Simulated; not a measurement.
# How MoSe₂ refracts light

MoSe₂ in the hexagonal space group P6₃/mmc, with a = 3.269 Å and c = 13.111 Å. The program computed the response with PBEsol, for independent particles, on a mesh of 9 × 9 × 2 k-points with the bands interpolated in between, with Gaussian lines of 0.17 eV full width. The curves follow from the dielectric function for the field across the optic axis.

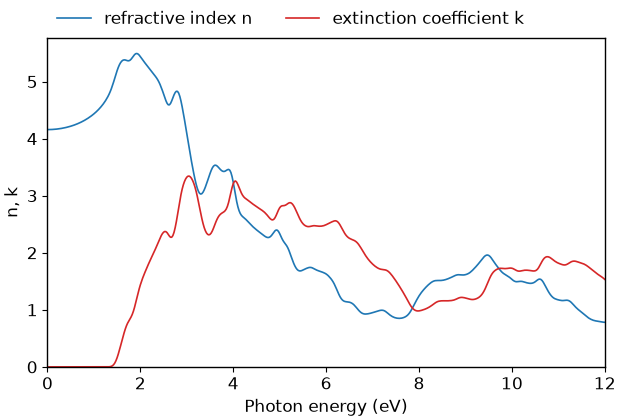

Far below the gap n is 4.16, and at 1 eV it has grown to 4.43. The smallest vertical gap is 1.50 eV. n is largest at 1.9 eV, with 5.49.

Local fields are left out. The smallest gap of all, 0.91 eV, is indirect; the weak absorption that sets in there needs phonons and is missing here. PBEsol as a rule gives too small gaps, so direct absorption probably starts at a higher energy in the real crystal.

The run (SCF, optical response and bands, PBEsol, MoSe2, 6 atoms, k-mesh 8×8×2, cutoff 420 eV, dense mesh 9×9×2) took 2 min on 4 threads of Arm Neoverse V1, shared host.
